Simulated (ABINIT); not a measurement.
A series of runs on MgO (Fm-3m).

The structure is cubic, space group Fm-3m (No. 225). The conventional cell has a = 4.194 Å, b = 4.194 Å, c = 4.194 Å, α = 90.00°, β = 90.00°, γ = 90.00°. Nearest to Mg lie 6 O at 2.10 Å. O has 6 Mg at 2.10 Å nearest. Farther neighbours and most contacts between anions are not listed.

```
Mg O
1.0
     0.00000    2.09700    2.09700
     2.09700    0.00000    2.09700
     2.09700    2.09700    0.00000
Mg O
1 1
Direct
  0.00000 0.00000 0.00000
  0.50000 0.50000 0.50000
```

The cell and positions are those that the Materials Project relaxed with its own functionals (PBE, PBE+U or r2SCAN), kept fixed.

One G0W0 run on PBE (6×6×6 mesh, 109 bands, screening to 244.9 eV, Godby-Needs plasmon pole) corrected all points of the mesh. The rows give the highest filled level at some of them and its correction, each set counted from its own valence top. Program: ABINIT 10.8.3.

| k point | PBE level (eV) | correction (eV) |
| --- | --- | --- |
| (-0.333, 0.500, 0.167) | -1.674 | -0.316 |
| (-0.333, 0.333, 0.167) | -1.268 | -0.247 |
| (0.333, 0.333, 0.000) | -1.057 | -0.200 |
| (0.500, 0.167, 0.000) | -0.8403 | -0.171 |
| (0.333, 0.000, 0.000) | -0.4987 | -0.110 |
| Γ | 0 | 0.000 |

**Question.** Fit the values against the PBE level by a straight line and predict the withheld point, (-0.167, 0.167, 0.000) (PBE level = -0.3152). How good is the prediction?

Least squares: the means are x = -0.8896 and y = -0.174 eV; Σ(x − x̄)(y − ȳ) = 0.3234 and Σ(x − x̄)² = 1.733, so the slope is 0.1867.

correction: -0.008 +0.1867 x eV, with an r.m.s. residual of 0.006 eV. It predicts -0.067 eV; the run gave -0.075 eV, a miss of −0.008 eV, 3 % of the range of the series. The prediction is good.

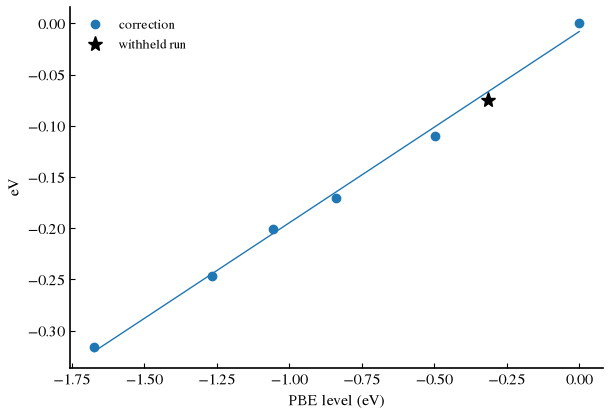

The fit and the withheld run.

A rigid shift has slope zero. Here the highest filled band is stretched by 18.7 %, and over these points the correction spans 0.32 eV.

Limits: not at the basis limit.

Wall times in the study that this comes from, which may hold more runs than are used here (ABINIT, PBE, MgO, 2 atoms, cutoff 38 Ha), all on 8 MPI ranks of Arm Neoverse V2, shared host:

| run | k-mesh | bands | screening cutoff | frequencies | wall time |
| --- | --- | --- | --- | --- | --- |
| SCF | 8×8×8 | – | – | – | 2.9 s |
| states at fixed density | 6×6×6 | 117 | – | – | 5.5 s |
| screening | 6×6×6 | 109 | 9 Ha | plasmon pole | 33 s |
| G0W0 self-energy | 6×6×6 | 109 | 9 Ha | plasmon pole | 5.2 min |

Each time is that of one step. Some steps read the files of earlier runs, which need not all be listed here.

[Paths, hosts, dates, memory and timing lines, banners, echoed tables and standing remarks are left out of the program output.]

[Logs are printed without paths, hosts, clocks, repeated set-up lines and the standing remarks that a program may print on its own settings, such as how far it seeks lower states.]

[Runs of the session that timed out or met a known fault of the program may be left out.]

[Hosts, paths, dates, database ids (printed as entryN), source tags and the programs' standing remarks are cut or masked in the printed files.]

[G0W0 gaps are taken among the corrected bands and points alone; a level outside them can change the order at an edge.]

[Where the unnamed code stands beside ABINIT at settings called matched, ABINIT's density can come from a denser mesh and the files from another edition; pairs whose starting gaps differed by over 0.03 eV were left out, so agreement reads better than it is.]
